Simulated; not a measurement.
# Atomic motion in the optical modes of CaF₂

CaF₂ (space group Fm3̄m, No. 225); a = 5.326 Å. Drawn are two of the zone-centre modes. The arrows give direction and relative size of each atom's displacement. Modes computed with LDA in Quantum ESPRESSO and phonopy from the forces in 2 × 2 × 2 supercells with displaced atoms (a plane-wave cutoff of 612 eV and 6 × 6 × 6 k-points for the unit cell), at the computed lattice constants.

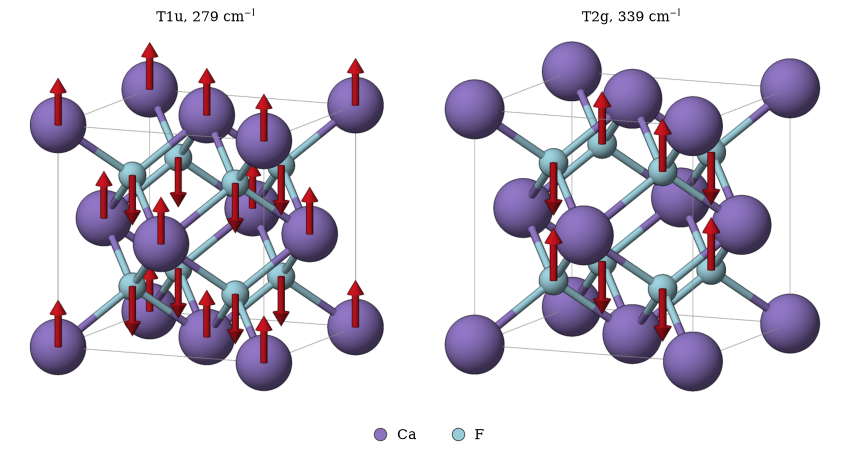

- The T1u mode at 279 cm⁻¹ is threefold, so the motion can also point elsewhere; in it F has 51 % of the kinetic energy.
- The T2g mode at 339 cm⁻¹ is threefold, so the motion can also point elsewhere; in it only F atoms move.

Measured cost of this study's runs, whether or not they are used above (LDA, CaF2, cutoff 45 Ry), on shared hosts:

| program | run | atoms | k-mesh | supercell | hardware | runs | wall time |
| --- | --- | --- | --- | --- | --- | --- | --- |
| Quantum ESPRESSO's pw.x | SCF | 3 | 6×6×6 | – | 8 MPI ranks of Intel Xeon at 2.70GHz | 1 | 3.4 s |
| Quantum ESPRESSO's pw.x | cell relaxation | 3 | 8×8×8 | – | 8 MPI ranks of Intel Xeon at 2.70GHz | 1 | 16 s |
| Quantum ESPRESSO's pw.x | SCF | 3 | 8×8×8 | – | 8 MPI ranks of Intel Xeon at 2.70GHz | 1 | 5.5 s |
| Quantum ESPRESSO's ph.x | phonons by linear response | 3 | 8×8×8 | – | 8 MPI ranks of Intel Xeon at 2.70GHz | 1 | 71 s |
| Quantum ESPRESSO's pw.x | SCF | 24 in the unit cell | 3×3×3 | 2×2×2 | 4 MPI ranks of Intel Xeon at 2.70GHz | 2 | 2.5 to 3.7 min each |

Each time is that of one step. Some steps read the files of earlier runs, which need not all be listed here.

[This study's Quantum ESPRESSO runs used version 7.5.]
